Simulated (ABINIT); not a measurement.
# A GW chain in ABINIT: CsI (Pm-3m), part 2 of 2

Wanted: ground state, empty states, screening and self-energy for CsI (Pm-3m).

ABINIT 10.8.3; LDA and many-body steps on it, plane waves. Known limits of the many-body steps: not at the basis limit; no spin-orbit coupling; coarse k mesh.

So far. Step 2 (Ground state): The gap is indirect, with the least direct gap 0.09 eV higher. Step 3 (Bands along the symmetry lines): The gap is 3.524 eV, as in the run before at this level.

## Step 4: Empty states on the mesh, 2×2×2 mesh, 77 bands

Level of this step: DFT, LDA, plane waves, norm-conserving pseudopotentials (ABINIT).

The sums over transitions need many empty states on a uniform mesh; this step solves for them.

run.abi

```
acell 3*1.0 Angstrom
rprim 
  4.566700000000 0.000000000000 0.000000000000
  0.000000000000 4.566700000000 0.000000000000
  0.000000000000 0.000000000000 4.566700000000
ntypat 2
znucl 55 53
natom 2
typat 1 2
xred 
  0.000000000000 0.000000000000 0.000000000000
  0.500000000000 0.500000000000 0.500000000000
pp_dirpath "pseudos"
pseudos "Cs.upf, I.upf"
ecut 31
ngkpt 2 2 2
nshiftk 1
shiftk 0 0 0
kptopt 1
chksymbreak 0
iscf -2
irdden 1
istwfk *1
nband 77
nbdbuf 6
tolwfr 1e-09
nstep 60
prtvol 0
indata_prefix "in"
outdata_prefix "out"
tmpdata_prefix "tmp"
```

Started as:

```
> OMP_NUM_THREADS=1 mpirun -n 4 abinit run.abi > log
```

Numbers of over 12 decimals in the logs are rounded to 6 here.

Log:

```text
.Version 10.8.3 of ABINIT. v10.8.2 released Aug 2026.

 Symmetries : space group Pm -3 m (#221); Bravais cP (primitive cubic)
[... echo of the input left out ...]
== DATASET  1 ==================================================================
-   mpi_nproc: 4, omp_nthreads: 1 (-1 if OMP is not activated)

--- !DatasetInfo
iteration_state: {dtset: 1, }
dimensions: {natom: 2, nkpt: 4, mband: 77, nsppol: 1, nspinor: 1, nspden: 1, mpw: 5400, }
cutoff_energies: {ecut:  31.0, pawecutdg:  -1.0, }
electrons: {nelect:   1.60000000E+01, charge:   0.00000000E+00, occopt:   1.00000000E+00, tsmear:   1.00000000E-02, }

 Real(R)+Recip(G) space primitive vectors, cartesian coordinates (Bohr,Bohr^-1):
 R(1)=  8.6298123  0.0000000  0.0000000  G(1)=  0.1158774  0.0000000  0.0000000
 R(2)=  0.0000000  8.6298123  0.0000000  G(2)=  0.0000000  0.1158774  0.0000000
 R(3)=  0.0000000  0.0000000  8.6298123  G(3)=  0.0000000  0.0000000  0.1158774
 Unit cell volume ucvol=  6.4269371E+02 bohr^3
 Angles (23,13,12)=  9.00000000E+01  9.00000000E+01  9.00000000E+01 degrees

 getcut: wavevector=  0.0000  0.0000  0.0000  ngfft=  45  45  45
         ecut(hartree)=     31.000   => boxcut(ratio)=   2.03425

--- Pseudopotential description ------------------------------------------------
- Cs Generated using ONCVPSP code by D. R. Hamann
- 55.00000   9.00000  201201                  znucl, zion, pspdat
12 -1012 3 -1 2328                            pspcod,pspxc,lmax,lloc,mmax
     nproj     2     2     2     2
  pspatm : epsatm=   21.68725381
         --- l  ekb(1:nproj) -->
             0    6.247599    0.778427
             1    6.343167    0.797067
             2    3.778962    0.917083
[...]
pspatm: atomic psp has been read  and splines computed

- I Generated using ONCVPSP code by D. R. Hamann
- 53.00000   7.00000  180309                  znucl, zion, pspdat
12 -1012 2 -1 1182                            pspcod,pspxc,lmax,lloc,mmax
     nproj     2     2     2     0
  pspatm : epsatm=   17.18700033
         --- l  ekb(1:nproj) -->
[...]
pspatm: atomic psp has been read  and splines computed

--------------------------------------------------------------------------------

================================================================================
 prteigrs : about to open file out_EIG
 Non-SCF case, kpt    1 (  0.00000  0.00000  0.00000), residuals and eigenvalues=
  9.84E-10  9.43E-10  1.94E-10  3.84E-10  5.84E-10  3.34E-10  5.38E-10  8.26E-10
  1.92E-10  3.74E-10  6.52E-10  2.52E-10  4.69E-10  6.50E-10  2.80E-10  7.62E-10
  2.11E-10  3.13E-10  5.48E-10  1.70E-10  5.70E-10  8.43E-10  8.88E-10  2.12E-10
[...]
1.38E-06  1.25E-05  3.68E-05  1.29E-04  8.87E-06
 -7.0512E-01 -3.5072E-01 -2.1357E-01 -2.1357E-01 -2.1357E-01  4.1655E-02
  4.1655E-02  4.1655E-02  1.7439E-01  1.9144E-01  1.9144E-01  3.2851E-01
  3.2851E-01  3.2851E-01  4.1929E-01  4.1929E-01  4.5970E-01  4.5970E-01
[...]
1.2315E+00  1.2572E+00  1.2572E+00  1.3076E+00  1.3076E+00  1.3076E+00
  1.3197E+00  1.3197E+00  1.3197E+00  1.3243E+00  1.3506E+00  1.4376E+00
  1.4376E+00  1.4682E+00  1.4684E+00  1.4685E+00  1.4848E+00
 prteigrs : prtvol=0 or 1, do not print more k-points.

--- !ResultsGS
iteration_state: {dtset: 1, }
comment   : Summary of ground state results
lattice_vectors:
- [  8.6298123,   0.0000000,   0.0000000, ]
- [  0.0000000,   8.6298123,   0.0000000, ]
- [  0.0000000,   0.0000000,   8.6298123, ]
lattice_lengths: [   8.62981,    8.62981,    8.62981, ]
lattice_angles: [ 90.000,  90.000,  90.000, ] # degrees, (23, 13, 12)
lattice_volume:   6.4269371E+02
convergence: {deltae:  0.000E+00, res2:  0.000E+00, residm:  9.937E-10, diffor:  0.000E+00, }
etotal    :  -3.65679244E+01
entropy   :   0.00000000E+00
fermie    :   4.48929703E-02
cartesian_stress_tensor: null
pressure_GPa: null
xred      :
- [  0.0000E+00,   0.0000E+00,   0.0000E+00, Cs]
- [  5.0000E-01,   5.0000E-01,   5.0000E-01,  I]
cartesian_forces: null
force_length_stats: {min: null, max: null, mean: null, }

 Integrated electronic density in atomic spheres:
 ------------------------------------------------
 Atom  Sphere_radius  Integrated_density
[...]
================================================================================

 ----iterations are completed or convergence reached----

 Mean square residual over all n,k,spin=   51.755E-11; max=  99.374E-11
 reduced coordinates (array xred) for    2 atoms
       0.000000000000      0.000000000000      0.000000000000
       0.500000000000      0.500000000000      0.500000000000

 cartesian coordinates (angstrom) at end:
    1      0.000000     0.000000     0.000000
    2      2.283350     2.283350     2.283350
 length scales=  1.889726125908  1.889726125908  1.889726125908 bohr
              =  1.000000000000  1.000000000000  1.000000000000 angstroms
 prteigrs : about to open file out_EIG
 Eigenvalues (hartree) for nkpt=   4  k points:
 kpt#   1, nband= 77, wtk=  0.12500, kpt=  0.0000  0.0000  0.0000 (reduced coord)
[...]
1.21049    1.21049    1.23149    1.23149    1.23149    1.25719    1.25719    1.30761
   1.30761    1.30761    1.31971    1.31971    1.31971    1.32429    1.35061    1.43760
   1.43760    1.46820    1.46836    1.46849    1.48482
 prteigrs : prtvol=0 or 1, do not print more k-points.

== END DATASET(S) ==============================================================
================================================================================

 -outvars: echo values of variables after computation  --------
            nband          77
             nkpt           4
          spgroup         221
 [... the other variables as echoed above ...]

 Calculation completed.
```

Elapsed: 25 s, on 4 MPI ranks of Arm Neoverse N1, shared host; peak memory 0.3 GiB; 1.7 min of CPU time.

Numbers from this step:

* gap: 3.524 eV
* k of the valence top: 0.5, 0.5, 0
* k of the conduction bottom: 0, 0, 0
* least direct gap: 3.612 eV
* k points computed: 4
* lowest point of the top converged band, above the valence top: 35.53 eV

On this mesh the gap is 3.524 eV.

## Step 5: Screening, 2×2×2 mesh, 71 bands, screening to 106.1 eV

The RPA dielectric matrix is built and inverted for each q.

This step: RPA screening on LDA, plane waves, norm-conserving pseudopotentials.

Changes to run.abi since step 4:

```diff
@@ -20,10 +20,11 @@
 chksymbreak 0
-iscf -2
-irdden 1
 istwfk *1
-nband 77
-nbdbuf 6
-tolwfr 1e-09
-nstep 60
-prtvol 0
+occopt 1
+irdwfk 1
+optdriver 3
+nband 71
+ecuteps 3.9
+inclvkb 2
+awtr 1
+symchi 1
 indata_prefix "in"
```

Log:

```text
.Version 10.8.3 of ABINIT. v10.8.2 released Aug 2026.

 Symmetries : space group Pm -3 m (#221); Bravais cP (primitive cubic)
[... echo of the input left out ...]
== DATASET  1 ==================================================================
-   mpi_nproc: 4, omp_nthreads: 1 (-1 if OMP is not activated)

--- !DatasetInfo
iteration_state: {dtset: 1, }
dimensions: {natom: 2, nkpt: 4, mband: 71, nsppol: 1, nspinor: 1, nspden: 1, mpw: 5400, }
cutoff_energies: {ecut:  31.0, pawecutdg:  -1.0, }
electrons: {nelect:   1.60000000E+01, charge:   0.00000000E+00, occopt:   1.00000000E+00, tsmear:   1.00000000E-02, }

 SCREENING: Calculation of the susceptibility and dielectric matrices

 Based on a program developped by R.W. Godby, V. Olevano, G. Onida, and L. Reining.
 Incorporated in ABINIT by V. Olevano, G.-M. Rignanese, and M. Torrent.
.Using double precision arithmetic ; gwpc =  8

[... cell and pseudopotentials left out ...]
--------------------------------------------------------------------------------

 ==== K-mesh for the wavefunctions ====
 Number of points in the irreducible wedge :     4
[... list of points left out ...]
 Together with 48 symmetry operations and time-reversal symmetry
 yields     8 points in the full Brillouin Zone.

 ==== Q-mesh for the screening function ====
 Number of points in the irreducible wedge :     4
[... list of points left out ...]
 Together with 48 symmetry operations and time-reversal symmetry
 yields     8 points in the full Brillouin Zone.

 setmesh: FFT mesh size selected  =    30x   30x   30
          total number of points  =        27000

 vcoul_init : cutoff-mode = AUXILIARY_FUNCTION
 q-points for optical limit:   1
     1)      0.000010    0.000020    0.000030

- screening: taking advantage of time-reversal symmetry
- Maximum band index for partially occupied states nbvw = 8
- Remaining bands to be divided among processors   nbcw = 63
- Number of bands treated by each node ~15

 Number of electrons calculated from density =   16.0000; Expected =   16.0000
 average of density, n =  0.024895
 r_s =    2.1245
 omega_plasma =   15.2200 [eV]

 calculating chi0 at frequencies [eV] :
  1    0.000000E+00    0.000000E+00
  2    0.000000E+00    1.521996E+01

--------------------------------------------------------------------------------
  q-point number  1        q = ( 0.000000, 0.000000, 0.000000) [r.l.u.]
--------------------------------------------------------------------------------
[... chi0 elements left out ...]
 For q-point:  0.000010 0.000020 0.000030
  dielectric constant =   4.3845
  dielectric constant without local fields =   5.2101

  Average fulfillment of the sum rule on Im[epsilon] for q-point    1 :     77.37  [%]
[... wings left out ...]
  q-point number  2        q = ( 0.500000, 0.000000, 0.000000) [r.l.u.]
--------------------------------------------------------------------------------
[... chi0 elements left out ...]
  Average fulfillment of the sum rule on Im[epsilon] for q-point    2 :     89.28  [%]

 [... 2 further q-points ...]
```

The job ended after 8 s (4 MPI ranks; peak memory 0.6 GiB).

Numbers from this step:

| Item | Value |
| --- | --- |
| ε∞ with local fields, on this mesh, along the program's q direction | 4.385 |
| the same without local fields | 5.210 |
| plasma frequency | 15.22 eV |
| plane waves in the screening matrix | 251 |

Local fields lower ε∞ by 16 %. On a Γ-centred mesh this coarse the value itself is usually too large, while a short band sum pulls it down.

## Step 6: Self-energy, 2×2×2 mesh, 71 bands, screening to 106.1 eV

The self-energy is evaluated for the states that the input lists, and the levels follow from it, in one-shot runs by the linearised quasiparticle equation.

This step: G0W0 on LDA, plane waves, norm-conserving pseudopotentials.

Changes to run.abi since step 5:

```diff
@@ -23,8 +23,17 @@
 irdwfk 1
-optdriver 3
+optdriver 4
 nband 71
+gwcalctyp 0
+ecutsigx 31
+symsigma 1
+nkptgw 2
+kptgw 
+  0.5000000000 0.5000000000 0.0000000000
+  0.0000000000 0.0000000000 0.0000000000
+bdgw 
+  6 10
+  6 11
 ecuteps 3.9
-inclvkb 2
-awtr 1
-symchi 1
+irdscr 1
+ppmodel 1
 indata_prefix "in"
```

Log:

```text
.Version 10.8.3 of ABINIT. v10.8.2 released Aug 2026.

 Symmetries : space group Pm -3 m (#221); Bravais cP (primitive cubic)
[... echo of the input left out ...]
== DATASET  1 ==================================================================
-   mpi_nproc: 4, omp_nthreads: 1 (-1 if OMP is not activated)

--- !DatasetInfo
iteration_state: {dtset: 1, }
dimensions: {natom: 2, nkpt: 4, mband: 71, nsppol: 1, nspinor: 1, nspden: 1, mpw: 5400, }
cutoff_energies: {ecut:  31.0, pawecutdg:  -1.0, }
electrons: {nelect:   1.60000000E+01, charge:   0.00000000E+00, occopt:   1.00000000E+00, tsmear:   1.00000000E-02, }

 SIGMA: Calculation of the GW corrections

 Based on a program developped by R.W. Godby, V. Olevano, G. Onida, and L. Reining.
 Incorporated in ABINIT by V. Olevano, G.-M. Rignanese, and M. Torrent.
.Using double precision arithmetic ; gwpc =  8

[... cell and pseudopotentials left out ...]
--------------------------------------------------------------------------------

 ==== K-mesh for the wavefunctions ====
 Number of points in the irreducible wedge :     4
[... list of points left out ...]
 Together with 48 symmetry operations and time-reversal symmetry
 yields     8 points in the full Brillouin Zone.

 ==== Q-mesh for screening function ====
 Number of points in the irreducible wedge :     4
[... list of points left out ...]
 Together with 48 symmetry operations and time-reversal symmetry
 yields     8 points in the full Brillouin Zone.

 vcoul_init : cutoff-mode = AUXILIARY_FUNCTION
 q-points for optical limit:   1
     1)      0.000010    0.000020    0.000030
 setmesh: FFT mesh size selected  =    45x   45x   45
          total number of points  =        91125

 Number of electrons calculated from density =   16.0000; Expected =   16.0000
 average of density, n =  0.024895
 r_s =    2.1245
 omega_plasma =   15.2200 [eV]

 === KS Band Gaps ===
  >>>> For spin  1
   Minimum direct gap =   3.6119 [eV], located at k-point      :   0.0000  0.0000  0.0000
   Fundamental gap    =   3.5238 [eV], Top of valence bands at :   0.5000  0.5000  0.0000
                                       Bottom of conduction at :   0.0000  0.0000  0.0000
 SIGMA fundamental parameters:
 PLASMON POLE MODEL  1
 number of plane-waves for SigmaX                 5257
 number of plane-waves for SigmaC and W            251
 number of plane-waves for wavefunctions          5257
 number of bands                                    71
 number of independent spin polarizations            1
 number of spinorial components                      1
 number of k-points in IBZ                           4
 number of q-points in IBZ                           4
 number of symmetry operations                      48
 number of k-points in BZ                            8
 number of q-points in BZ                            8
 number of frequencies for dSigma/dE                 9
 frequency step for dSigma/dE [eV]                0.25
 number of omega for Sigma on real axis              0
 max omega for Sigma on real axis  [eV]           0.00
 zcut for avoiding poles [eV]                     0.10

 EPSILON^-1 parameters (SCR file):
 dimension of the eps^-1 matrix on file            251
 dimension of the eps^-1 matrix used               251
 number of plane-waves for wavefunctions          5257
 number of bands                                    71
 number of q-points in IBZ                           4
 number of frequencies                               2
 number of real frequencies                          1
 number of imag frequencies                          1

 matrix elements of self-energy operator (all in [eV])

 Perturbative Calculation

--- !SelfEnergy_ee
iteration_state: {dtset: 1, }
kpoint     : [   0.500,    0.500,    0.000, ]
spin       : 1
KS_gap     :    4.002
QP_gap     :    5.735
Delta_QP_KS:    1.733
data: !SigmaeeData |
     Band     E0 <VxcDFT>   SigX SigC(E0)      Z dSigC/dE  Sig(E)    E-E0       E
        6   0.350 -10.663 -13.698   1.980   0.799  -0.252 -11.505  -0.842  -0.492
        7   0.350 -10.663 -13.698   1.980   0.799  -0.252 -11.505  -0.842  -0.492
        8   1.222 -11.107 -14.121   2.043   0.799  -0.251 -11.883  -0.776   0.446
        9   5.224  -7.252  -2.994  -3.107   0.831  -0.203  -6.295   0.957   6.181
       10   5.954  -7.778  -3.378  -3.101   0.832  -0.202  -6.698   1.080   7.035

--- !SelfEnergy_ee
iteration_state: {dtset: 1, }
kpoint     : [   0.000,    0.000,    0.000, ]
spin       : 1
KS_gap     :    3.612
QP_gap     :    5.415
Delta_QP_KS:    1.803
data: !SigmaeeData |
     Band     E0 <VxcDFT>   SigX SigC(E0)      Z dSigC/dE  Sig(E)    E-E0       E
        6   1.133 -11.097 -14.092   2.019   0.799  -0.251 -11.877  -0.780   0.354
        7   1.133 -11.097 -14.092   2.019   0.799  -0.251 -11.877  -0.780   0.354
        8   1.133 -11.097 -14.092   2.019   0.799  -0.251 -11.877  -0.780   0.354
        9   4.745  -7.332  -2.931  -3.176   0.835  -0.197  -6.309   1.024   5.769
       10   5.209  -7.250  -3.012  -3.083   0.830  -0.204  -6.291   0.959   6.168
       11   5.209  -7.250  -3.012  -3.083   0.830  -0.204  -6.291   0.959   6.168

== END DATASET(S) ==============================================================
================================================================================

 -outvars: echo values of variables after computation  --------
           etotal      0.0000000000E+00
            nband          71
             nkpt           4
          spgroup         221
 [... the other variables as echoed above ...]

 Calculation completed.
```

It took 9.7 s on 4 MPI ranks; peak memory 0.6 GiB.

Numbers from this step:

- G0W0 gap on the points computed: 5.323 eV
- starting gap on the mesh: 3.524 eV
- k of the valence top: 0.5, 0.5, 0
- k of the conduction bottom: 0, 0, 0
- Z at the valence top: 0.799
- Z at the conduction bottom: 0.835
- least direct G0W0 gap on the computed points: 5.415 eV

The gap on the mesh goes from 3.52 eV to 5.32 eV, a correction of +1.80 eV.

Limits: finite bands, cutoff and mesh; no spin-orbit coupling; coarse k mesh. v1 is the top filled band, c1 the lowest empty one. The levels before and after the correction (eV, zero at the valence-band top of each column):

```
           conduction bottom  valence top
Kohn-Sham               3.52         0.00
     G0W0               5.32         0.00
```

```
                       level  energy (eV)
Kohn-Sham  (0.5 0.5 0) v3-v2       -0.872
Kohn-Sham     (0.5 0.5 0) v1        0.000
Kohn-Sham     (0.5 0.5 0) c1        4.002
Kohn-Sham     (0.5 0.5 0) c2        4.733
Kohn-Sham            Γ v3-v1       -0.088
Kohn-Sham               Γ c1        3.524
Kohn-Sham            Γ c2-c3        3.988
     G0W0  (0.5 0.5 0) v3-v2       -0.938
     G0W0     (0.5 0.5 0) v1        0.000
     G0W0     (0.5 0.5 0) c1        5.735
     G0W0     (0.5 0.5 0) c2        6.589
     G0W0            Γ v3-v1       -0.092
     G0W0               Γ c1        5.323
     G0W0            Γ c2-c3        5.722
```

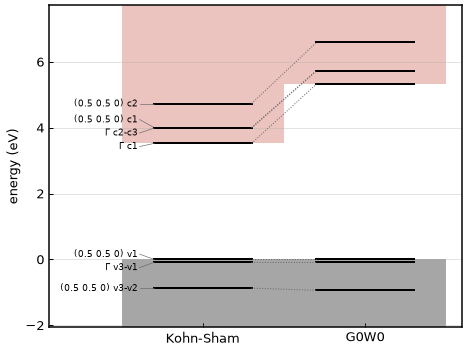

Levels before and after the correction. Shaded: valence and conduction bands.

## Step 7: Where the time went

Times are wall times on 4 MPI ranks of Arm Neoverse N1, shared host, good to a factor of about two.

```
                          step   time  share  memory (GiB)
                  ground state   16 s   16 %          0.31
bands along the symmetry lines   41 s   41 %          0.32
      empty states on the mesh   25 s   25 %           0.3
                     screening    8 s    8 %           0.6
                   self-energy  9.7 s   10 %           0.6
```

## Step 8: Summary of results

- LDA gap: 3.52 eV, indirect
- G0W0 gap on the mesh: 5.32 eV
- GW settings: 2×2×2 mesh, 71 bands, screening to 106.1 eV, Godby-Needs plasmon pole
- known limits: not at the basis limit; no spin-orbit coupling; coarse k mesh

G0W0 moves the gap on the mesh from 3.52 eV to 5.32 eV (+1.80 eV), with Z of 0.80 and 0.83 at the edges. Local fields lower the RPA ε∞ on this mesh from 5.21 to 4.38; a Γ-centred mesh this coarse tends to raise both, most where the direct gap is narrow, while a short band sum lowers them. Only 2 of the mesh's irreducible points were corrected, so a valley elsewhere could overtake. The dearest step here is «bands along the symmetry lines». Bands and cutoff are finite, so the gap is not at the basis limit. The miss can reach some tenths of an eV and take either sign; the mesh is an error of its own. In the G0W0 run levels were corrected at 2 k points alone, so a gap called «on the mesh» is the least over those, and an edge elsewhere would be missed. The 2×2×2 mesh is coarse for this cell, which bears on the long-range parts of exchange and screening. The many-body steps are scalar-relativistic: spin-orbit coupling is not in them.

[Paths, hosts, dates, memory and timing lines, banners, echoed tables and standing remarks are left out of the program output.]

[Logs are printed without paths, hosts, clocks, repeated set-up lines and the standing remarks that a program may print on its own settings, such as how far it seeks lower states.]

[Runs of the session that timed out or met a known fault of the program may be left out.]

[Hosts, paths, dates, database ids (printed as entryN), source tags and the programs' standing remarks are cut or masked in the printed files.]

[G0W0 gaps are taken among the corrected bands and points alone; a level outside them can change the order at an edge.]

[Where the unnamed code stands beside ABINIT at settings called matched, ABINIT's density can come from a denser mesh and the files from another edition; pairs whose starting gaps differed by over 0.03 eV were left out, so agreement reads better than it is.]
